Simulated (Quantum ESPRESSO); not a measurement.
**Angle-resolved view of trilayer P**

Wanted: the bands by layer, the work function or ionisation potential, and valence spectra of trilayer P.

Calculated with Quantum ESPRESSO 7.5; DFT, PBEsol, plane waves, ultrasoft GBRV pseudopotentials, scalar-relativistic.

## Step 1: Starting point

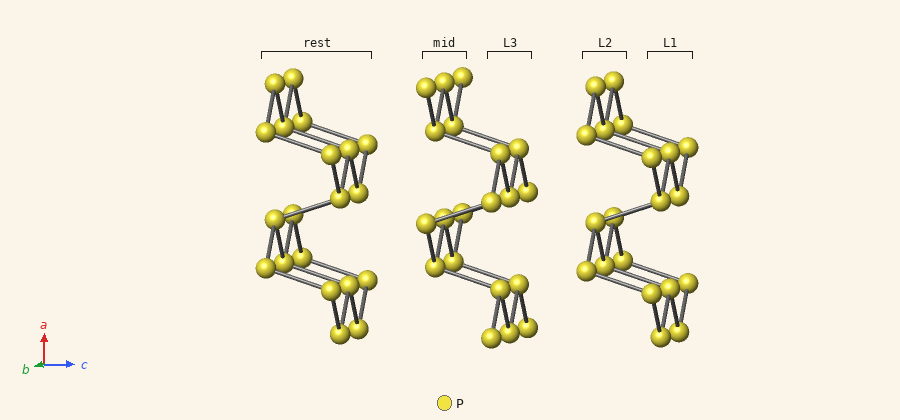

The starting structure, seen from the side, with the c axis across the page (phosphorus yellow). 2×2×1 cells are drawn. Some periodic images of atoms are drawn too.

The cell holds 12 atoms: 12 P. Its edges and angles: a = 4.379 Å, b = 3.316 Å, c = 27.615 Å, α = 90.0°, β = 90.0°, γ = 90.0°. It derives from P. How the cell was made: sheets cut from a layered crystal; 3 sheets. Regions: L1, 2 atoms (2 P); L2, 2 atoms (2 P); L3, 2 atoms (2 P); mid, 2 atoms (2 P); rest, 4 atoms (4 P). Vacuum lies along c.

## Step 2: Relaxing the atoms

The cut or typed positions aren't at rest, and spectra shift with geometry, so the relaxation comes first. A dispersion term is on, which sets the spacing of the sheets.

Input file relax.in:

```
&control
  calculation = 'relax'
  prefix = 'pes'
  outdir = './tmp'
  pseudo_dir = './pp'
  tprnfor = .true.
  nstep = 45
  forc_conv_thr = 0.00117
/
&system
  ibrav = 0
  nat = 12
  ntyp = 1
  ecutwfc = 40.0
  ecutrho = 200.0
  occupations = 'smearing'
  nbnd = 41
  smearing = 'fd'
  degauss = 0.00147
  vdw_corr = 'dft-d3'
  dftd3_version = 4
/
&electrons
  conv_thr = 7.2e-08
  mixing_beta = 0.3
  electron_maxstep = 120
  mixing_mode = 'local-TF'
/
&ions
/
ATOMIC_SPECIES
P 30.9738 p_pbesol_v1.5.uspp.F.UPF
CELL_PARAMETERS angstrom
 4.379300000 0.000000000 0.000000000
 0.000000000 3.316400000 0.000000000
 0.000000000 0.000000000 27.614768160
ATOMIC_POSITIONS crystal
P 0.419320000 0.000000000 0.728406194
P 0.080680000 0.500000000 0.728406194
P 0.919320000 0.500000000 0.651245735
P 0.580680000 0.000000000 0.651245735
P 0.419320000 0.500000000 0.538580229
P 0.080680000 0.000000000 0.538580229
P 0.919320000 0.000000000 0.461419771
P 0.580680000 0.500000000 0.461419771
P 0.419320000 0.000000000 0.348754265
P 0.080680000 0.500000000 0.348754265
P 0.919320000 0.500000000 0.271593806
P 0.580680000 0.000000000 0.271593806
K_POINTS automatic
6 6 1 0 0 0
```

Run with:

```sh
OMP_NUM_THREADS=1 mpirun -n 4 pw.x -nk 4 -in relax.in > relax.out
```

The program printed:

```text
Program PWSCF v.7.5 starts

     This program is part of the open-source Quantum ESPRESSO suite
     for quantum simulation of materials; please cite
         "P. Giannozzi et al., J. Phys.:Condens. Matter 21 395502 (2009);
         "P. Giannozzi et al., J. Phys.:Condens. Matter 29 465901 (2017);
         "P. Giannozzi et al., J. Chem. Phys. 152 154105 (2020);
          URL
     in publications or presentations arising from this work. More details at

     Parallel version (MPI & OpenMP), running on       4 processor cores
     Number of MPI processes:                 4
     Threads/MPI process:                     1

     MPI processes distributed on     1 nodes
     51811 MiB available memory on the printing compute node when the environment starts

     Current dimensions of program PWSCF are:
     Max number of different atomic species (ntypx) = 10
     Max number of k-points (npk) =  40000
     Max angular momentum in pseudopotentials (lmaxx) =  4
     Message from routine setup:
     using ibrav=0 with symmetry is DISCOURAGED, use correct ibrav instead

     K-points division:     npool     =       4
     Subspace diagonalization in iterative solution of the eigenvalue problem:
     a serial algorithm will be used

     G-vector sticks info
     --------------------
     sticks:   dense  smooth     PW     G-vecs:    dense   smooth      PW
     Sum         829     661    199               129311    92559   15349

     Using Slab Decomposition

     bravais-lattice index     =            0
     lattice parameter (alat)  =       8.2757  a.u.
     unit-cell volume          =    2706.5098 (a.u.)^3
     number of atoms/cell      =           12
     number of atomic types    =            1
     number of electrons       =        60.00
     number of Kohn-Sham states=           41
     kinetic-energy cutoff     =      40.0000  Ry
     charge density cutoff     =     200.0000  Ry
     scf convergence threshold =      7.2E-08
     mixing beta               =       0.3000
     number of iterations used =            8  local-TF  mixing
     energy convergence thresh.=      1.0E-04
     force convergence thresh. =      1.2E-03
     Exchange-correlation= SLA  PW   PSX  PSC
                           (   1   4  10   8   0   0   0)
     nstep                     =           45

     celldm(1)=   8.275678  celldm(2)=   0.000000  celldm(3)=   0.000000
     celldm(4)=   0.000000  celldm(5)=   0.000000  celldm(6)=   0.000000

     crystal axes: (cart. coord. in units of alat)
               a(1) = (   1.000000   0.000000   0.000000 )
               a(2) = (   0.000000   0.757290   0.000000 )
               a(3) = (   0.000000   0.000000   6.305749 )

     reciprocal axes: (cart. coord. in units 2 pi/alat)
               b(1) = (  1.000000  0.000000  0.000000 )
               b(2) = (  0.000000  1.320498  0.000000 )
               b(3) = (  0.000000  0.000000  0.158585 )

     PseudoPot. # 1 for P  read from file:
     ./pp/p_pbesol_v1.5.uspp.F.UPF
     Pseudo is Ultrasoft + core correction, Zval =  5.0
     Generated by new atomic code, or converted to UPF format
     Using radial grid of  903 points,  6 beta functions with:
                l(1) =   0
                l(2) =   0
                l(3) =   1
                l(4) =   1
                l(5) =   2
                l(6) =   2
     Q(r) pseudized with  8 coefficients,  rinner =    1.300   1.300   1.300
                                                       1.300   1.300

     atomic species   valence    mass     pseudopotential
     P                 5.00    30.97380     P ( 1.00)

      8 Sym. Ops., with inversion, found ( 4 have fractional translation)

   Cartesian axes

     site n.     atom                  positions (alat units)
         1        P      tau(   1) = (   0.4193200   0.0000000   4.5931469  )
         2        P      tau(   2) = (   0.0806800   0.3786450   4.5931469  )
         3        P      tau(   3) = (   0.9193200   0.3786450   4.1065924  )
         4        P      tau(   4) = (   0.5806800   0.0000000   4.1065924  )
         5        P      tau(   5) = (   0.4193200   0.3786450   3.3961519  )
         6        P      tau(   6) = (   0.0806800   0.0000000   3.3961519  )
         7        P      tau(   7) = (   0.9193200   0.0000000   2.9095974  )
         8        P      tau(   8) = (   0.5806800   0.3786450   2.9095974  )
         9        P      tau(   9) = (   0.4193200   0.0000000   2.1991570  )
        10        P      tau(  10) = (   0.0806800   0.3786450   2.1991570  )
        11        P      tau(  11) = (   0.9193200   0.3786450   1.7126025  )
        12        P      tau(  12) = (   0.5806800   0.0000000   1.7126025  )

     --------------------------------------------
     DFT-D3 Dispersion Correction (3-body terms):
     --------------------------------------------
       Reference C6 values for interpolation:

         atom   Coordination number   C6
         P          0.000           383.38
         P          0.995           361.25
         P          2.010           351.11
         P          2.986           303.38

       Values used:

         atom   Coordination number  R0_AB[au]  C6      C8
         P          3.871            3.309    303.38  16807.07
         P          3.871            3.309    303.38  16807.07
         P          4.029            3.309    303.38  16807.03
         P          4.029            3.309    303.38  16807.03
         P          4.033            3.309    303.38  16807.03
         P          4.033            3.309    303.38  16807.03
         P          4.033            3.309    303.38  16807.03
         P          4.033            3.309    303.38  16807.03
         P          4.029            3.309    303.38  16807.03
         P          4.029            3.309    303.38  16807.03
         P          3.871            3.309    303.38  16807.07
         P          3.871            3.309    303.38  16807.07

         Molecular C6 ( Ry / a.u.^6 ) =     43686.39

     number of k points=    16  Fermi-Dirac smearing, width (Ry)=  0.0015
                       cart. coord. in units 2pi/alat
        k(    1) = (   0.0000000   0.0000000   0.0000000), wk =   0.0555556
        k(    2) = (   0.0000000   0.2200830   0.0000000), wk =   0.1111111
        k(    3) = (   0.0000000   0.4401660   0.0000000), wk =   0.1111111
        k(    4) = (   0.0000000  -0.6602491   0.0000000), wk =   0.0555556
        k(    5) = (   0.1666667   0.0000000   0.0000000), wk =   0.1111111
        k(    6) = (   0.1666667   0.2200830   0.0000000), wk =   0.2222222
[...]
k =-0.5000 0.0000 0.0000 ( 11528 PWs)   bands (ev):

[...]
k =-0.5000 0.2201 0.0000 ( 11560 PWs)   bands
[... cut ...]
 with overlap
[...]
End of self-consistent calculation

[...]
k = 0.0000-0.6602 0.0000 ( 11536 PWs)   bands (ev):

[...]
k = 0.1667-0.6602 0.0000 ( 11532 PWs)   bands (ev):

[...]
k = 0.3333 0.2201 0.0000 ( 11555 PWs)   bands (ev):

[...]
k = 0.3333 0.4402 0.0000 ( 11538 PWs)   bands (ev):

[...]
k = 0.3333-0.6602 0.0000 ( 11558 PWs)   bands (ev):

[...]
k =-0.5000 0.0000 0.0000 ( 11528 PWs)   bands (ev):

[...]
k =-0.5000 0.2201 0.0000 ( 11560 PWs)   bands (ev):

[...]
k =-0.5000 0.4402 0.0000 ( 11544 PWs)   bands (ev):

[...]
5.6587

          k =-0.5000-0.6602 0.0000 ( 11604 PWs)   bands (ev):

[...]
6.3354

     the Fermi energy is     2.4057 ev

!    total energy              =    -185.93619836 Ry
[...]
smearing contrib. (-TS)   =      -0.00014595 Ry
     internal energy E=F+TS    =    -185.93605240 Ry

     The total energy is F=E-TS. E is the sum of the following terms:
     one-electron contribution =   -1523.04617694 Ry
     hartree contribution      =     779.51784755 Ry
     xc contribution           =     -70.27562542 Ry
     ewald contribution        =     628.08330611 Ry
     DFT-D3 Dispersion         =      -0.21540370 Ry

     convergence has been achieved in  11 iterations

[...]
Forces acting on atoms (cartesian axes, Ry/au):

[...]
atom    5 type  1   force =    -0.00324873    0.00000000   -0.01209358
     atom    6 type  1   force =     0.00324873    0.00000000   -0.01209358
     atom    7 type  1   force =    -0.00324873   -0.00000000    0.01209358
     atom    8 type  1   force =     0.00324873    0.00000000    0.01209358
     atom    9 type  1   force =    -0.00413513    0.00000000    0.00153129
     atom   10 type  1   force =     0.00413513    0.00000000    0.00153129
     atom   11 type  1   force =     0.00469781   -0.00000000    0.00258645
     atom   12 type  1   force =    -0.00469781   -0.00000000    0.00258645

     Total force =     0.028636     Total SCF correction =     0.000151
     Energy error            =      6.6E-04 Ry
     Gradient error          =      1.2E-02 Ry/Bohr

     number of scf cycles    =  10
     number of bfgs steps    =   9

     energy             old  =    -185.9355423761 Ry
     energy             new  =    -185.9361983584 Ry

     CASE: energy            _new < energy            _old

     new trust radius        =       0.0987412826 bohr
     new conv_thr            =       0.0000000047 Ry

ATOMIC_POSITIONS (crystal)
[...]
P                0.4219542594        0.5000000000        0.5397968062
P                0.0780457406        0.0000000000        0.5397968062
P                0.9219542594       -0.0000000000        0.4602031938
P                0.5780457406        0.5000000000        0.4602031938
P                0.4212256881       -0.0000000000        0.3543116353
P                0.0787743119        0.5000000000        0.3543116353
P                0.9177251740        0.5000000000        0.2770661390
P                0.5822748260       -0.0000000000        0.2770661390

     XML data file
     NEW-OLD atomic charge density approx. for the potential

[...]
per-process dynamical memory:   150.4 Mb

     Self-consistent Calculation

[...]
total energy              =    -185.93708663 Ry
     estimated scf accuracy    <       0.00089741 Ry

     iteration #  3     ecut=    40.00 Ry     beta= 0.30
     Davidson diagonalization with overlap
     ethr =  1.50E-06,  avg # of iterations =  1.3

     negative rho (up, down):  3.301E-04 0.000E+00

     total cpu time spent up to now is      229.2 secs

     total energy              =    -185.93713857 Ry
     estimated scf accuracy    <       0.00001914 Ry

     iteration #  4     ecut=    40.00 Ry     beta= 0.30
     Davidson diagonalization with overlap
     ethr =  3.19E-08,  avg # of iterations =  5.6

     negative rho (up, down):  3.076E-04 0.000E+00

     total cpu time spent up to now is      231.8 secs

     total energy              =    -185.93715458 Ry
     estimated scf accuracy    <       0.00000700 Ry

     iteration #  5     ecut=    40.00 Ry     beta= 0.30
     Davidson diagonalization with overlap
     ethr =  1.17E-08,  avg # of iterations =  1.9

     negative rho (up, down):  3.019E-04 0.000E+00

     total cpu time spent up to now is      233.5 secs

     total energy              =    -185.93715489 Ry
     estimated scf accuracy    <       0.00000201 Ry

     iteration #  6     ecut=    40.00 Ry     beta= 0.30
     Davidson diagonalization with overlap
     ethr =  3.35E-09,  avg # of iterations =  5.0

     negative rho (up, down):  3.170E-04 0.000E+00

     total cpu time spent up to now is      235.7 secs

     total energy              =    -185.93715555 Ry
     estimated scf accuracy    <       0.00000108 Ry

     iteration #  7     ecut=    40.00 Ry     beta= 0.30
     Davidson diagonalization with overlap
     ethr =  1.80E-09,  avg # of iterations =  2.8

     negative rho (up, down):  3.188E-04 0.000E+00

     total cpu time spent up to now is      237.7 secs

     total energy              =    -185.93715567 Ry
     estimated scf accuracy    <       0.00000029 Ry

     iteration #  8     ecut=    40.00 Ry     beta= 0.30
     Davidson diagonalization with overlap
     ethr =  4.83E-10,  avg # of iterations =  4.4

     negative rho (up, down):  3.268E-04 0.000E+00

     total cpu time spent up to now is      239.8 secs

     total energy              =    -185.93715574 Ry
     estimated scf accuracy    <       0.00000002 Ry

     iteration #  9     ecut=    40.00 Ry     beta= 0.30
     Davidson diagonalization with overlap
     ethr =  3.36E-11,  avg # of iterations =  5.4

     negative rho (up, down):  3.353E-04 0.000E+00

     total cpu time spent up to now is      242.8 secs

     total energy              =    -185.93715574 Ry
     estimated scf accuracy    <       0.00000001 Ry

     iteration # 10     ecut=    40.00 Ry     beta= 0.30
     Davidson diagonalization with overlap
     ethr =  1.87E-11,  avg # of iterations =  1.9

     negative rho (up, down):  3.486E-04 0.000E+00

     total cpu time spent up to now is      244.4 secs

     End of self-consistent calculation

          k = 0.0000 0.0000 0.0000 ( 11629 PWs)   bands (ev):

[...]
5.2788

          k = 0.0000 0.2201 0.0000 ( 11595 PWs)   bands (ev):

[...]
5.9162

          k = 0.0000 0.4402 0.0000 ( 11546 PWs)   bands (ev):

[...]
4.5026

          k = 0.0000-0.6602 0.0000 ( 11536 PWs)   bands (ev):

[...]
3.6951

          k = 0.1667 0.0000 0.0000 ( 11603 PWs)   bands (ev):

[...]
5.0331

          k = 0.1667 0.2201 0.0000 ( 11578 PWs)   bands (ev):

   -12.9215 -12.8781 -12.6080 -10.7091 -10.5115 -10.2940  -7.4611  -7.4608
    -7.2371  -4.7381  -4.5684  -4.5148  -3.4845  -3.4279  -3.2238  -3.1004
    -2.8407  -2.4000  -1.6979  -1.6198  -1.4705  -1.4097  -1.1835  -1.1438
     0.4090   0.4806   0.5433   0.7971   1.1522   1.5979   3.0893   3.3884
     3.6252   3.9307   4.2877   4.3988   5.0613   5.2963   5.4321   5.7917
     5.9151

          k = 0.1667 0.4402 0.0000 ( 11540 PWs)   bands (ev):

   -11.9578 -11.9187 -11.6496  -9.7665  -9.6248  -9.4317  -8.4593  -8.3966
    -8.1367  -5.8302  -5.6933  -5.5659  -4.0884  -4.0449  -3.8316  -3.3688
    -3.1102  -3.0191  -1.6278  -1.5982  -1.3886  -1.1832  -1.0156  -0.9678
    -0.6030  -0.3415   0.1826   0.6534   0.8003   0.8805   3.0347
```

Wall time 6.3 min (4 MPI ranks of AMD EPYC 9R45, shared host); 25 min of CPU time.

The steps of the relaxation:

```
step  energy less that of the first step (eV)  largest force (eV/Å)
   1                                   0.0000                0.0901
   2                                  -0.0016                0.0724
   3                                  -0.0032                0.0721
   4                                  -0.0050                0.0736
   5                                  -0.0073                0.0774
   6                                  -0.0101                0.0830
   7                                  -0.0136                0.1193
   8                                  -0.0183                0.1789
   9                                  -0.0246                0.2470
  10                                  -0.0336                0.3220
  11                                  -0.0466                0.3986
  12                                  -0.0644                0.4495
  13                                  -0.0834                0.3881
  14                                  -0.1037                0.1481
  15                                  -0.1073                0.0256
  16                                  -0.1074                0.0125
```

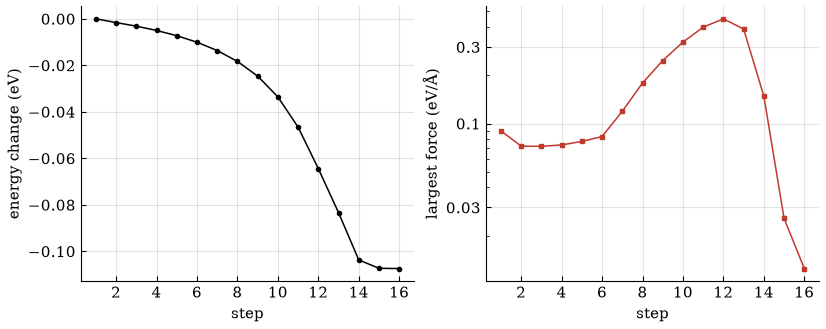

Energy and largest force along the relaxation.

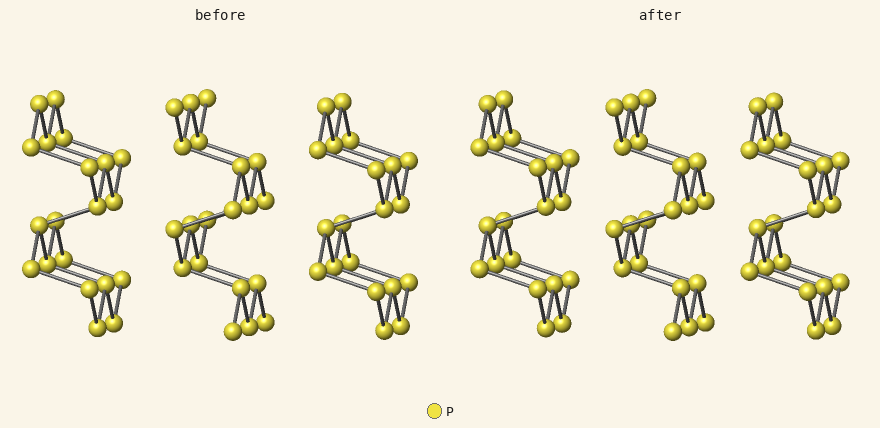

Before and after, at one scale.

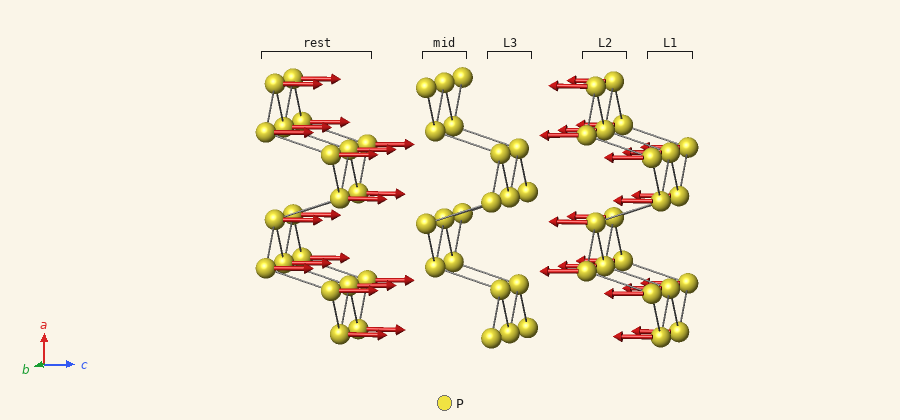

Displacements in the relaxation, exaggerated; the longest in the cell stands for 0.31 Å. 2×2×1 cells are drawn. Some periodic images of atoms are drawn too.

The atoms that moved most (Å):

```
atom      dx     dy      dz  length
 P11  -0.001  0.000   0.309   0.309
 P12   0.001  0.000   0.309   0.309
  P1  -0.001  0.000  -0.309   0.309
  P2   0.001  0.000  -0.309   0.309
  P3   0.003  0.000  -0.304   0.304
  P4  -0.003  0.000  -0.304   0.304
  P9   0.003  0.000   0.304   0.304
 P10  -0.003  0.000   0.304   0.304
```

Numbers from this step:

```
free energy  : -2529.8647 eV
Fermi energy : 2.316 eV
```

The relaxation ends 9.0 meV an atom lower, with a largest force of 0.012 eV/Å.

(Continued in part 2 of 5.)

[Logs are printed without paths, hosts, clocks, repeated set-up lines and the standing remarks that a program may print on its own settings, such as how far it seeks lower states.]

[Hosts, paths, dates, database ids (printed as entryN), source tags and the programs' standing remarks are cut or masked in the printed files.]

[Maps of the electrostatic potential energy from the unnamed code leave out the sawtooth potential of an applied field or a dipole correction, so their vacuum need not be flat; work functions include it.]
